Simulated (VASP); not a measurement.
## Pb (Lead): energy above the fitted minimum against volume, fitted and tested on a withheld row

System: Pb (Lead), 1 Pb in the cell, space group Fm-3m. From the study “A VASP study of Pb (Lead) (PBEsol): structure first, properties next”.

Method: Birch-Murnaghan fit, PBEsol; plane waves and PAW (VASP 6.6.1). Spin-orbit coupling is left out, and with elements this heavy it would split and shift bands near the Fermi level. The k-sampling is coarse for a metal, so the Fermi level, pressures and the shape of the cell carry errors. All values are for a static lattice at zero temperature.

Results; the value marked ? is withheld:

| volume (Å³/atom) | energy above the fitted minimum (eV/atom) |
| --- | --- |
| 28.452 | 0.01909 |
| 29.057 | 0.00834 |
| 29.662 | 0.00219 |
| 30.268 | 0.00003 |
| 30.873 | 0.00137 |
| 31.478 | ? |
| 32.084 | 0.01300 |

Fit the rows given and predict the energy above the fitted minimum at volume = 31.478 Å³/atom.

**Law.** Energy against volume follows the Birch–Murnaghan form, which is a polynomial in the Eulerian strain: third order, a cubic in t = (V/30.268)^(−2/3) − 1. In symbols, E = c0 + c1 t + c2 t² + c3 t³, with energy above the fitted minimum in eV/atom.

**Fit.** Least squares on 6 rows gives c0 = 1.9658e-5, c1 = 0.0241165, c2 = 9.8613 and c3 = 7.54017.

| volume (Å³/atom) | t | computed | fit | computed − fit |
| --- | --- | --- | --- | --- |
| 28.452 | 0.042111 | 0.01909 | 0.019086 | 0.000004 |
| 29.057 | 0.027595 | 0.00834 | 0.008353 | -0.000013 |
| 29.662 | 0.013574 | 0.00219 | 0.002183 | 0.000007 |
| 30.268 | 0 | 0.00003 | 0.000020 | 0.000010 |
| 30.873 | -0.013107 | 0.00137 | 0.001381 | -0.000011 |
| 32.084 | -0.0381 | 0.01300 | 0.012998 | 0.000002 |

The slope vanishes at t = -0.001225, so the minimum lies at V = 30.268 × (1 + t)^(−3/2) = 30.32 Å³/atom. There B = V d²E/dV² = (4/9)(1 + t)² (d²E/dt²) / V = 46.1 GPa.

**Prediction.** At volume = 31.478 Å³/atom, t = -0.025793, so the law predicts 0.005829 eV/atom. The computed value is 0.00581 eV/atom, 0.000019 below the prediction. The row lies between fitted rows, so this is an interpolation. The miss is 2.2 times the rms residual of the fit, 0.000009.

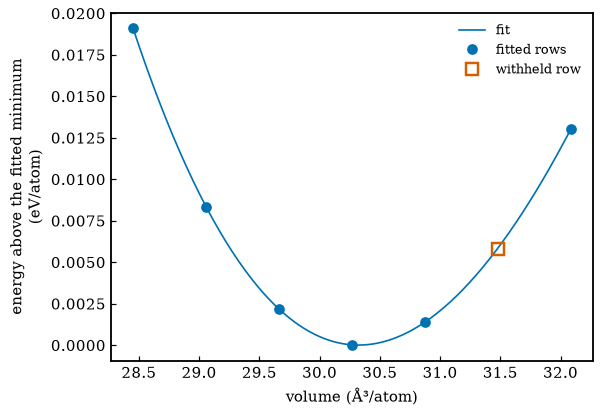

The rows, the fitted law and the withheld row.

Wall times in the study that this comes from, which may hold more runs than are used here (VASP, PBEsol, Pb, 1 atom, cutoff 400 eV), all on 2 MPI ranks of Intel Xeon Platinum 8488C (Sapphire Rapids), shared host:

| run | k-mesh | runs | wall time |
| --- | --- | --- | --- |
| cell relaxation | 7×7×7 | 1 | 2.6 s |
| SCF | 7×7×7 | 7 | 2.2 to 3.4 s each |
| SCF and bands | 7×7×7 | 1 | 8.4 s |
| SCF and DOS | 10×10×10 | 1 | 3.8 s |

[Hosts, paths, dates, database ids (printed as entryN), source tags and the programs' standing remarks are cut or masked in the printed files.]

[A measured line is paired with the nearest computed mode of its activity, which favours agreement.]

[In band tables of VASP the shares of atoms and orbitals are scaled to a sum of 1 inside the atoms' spheres.]
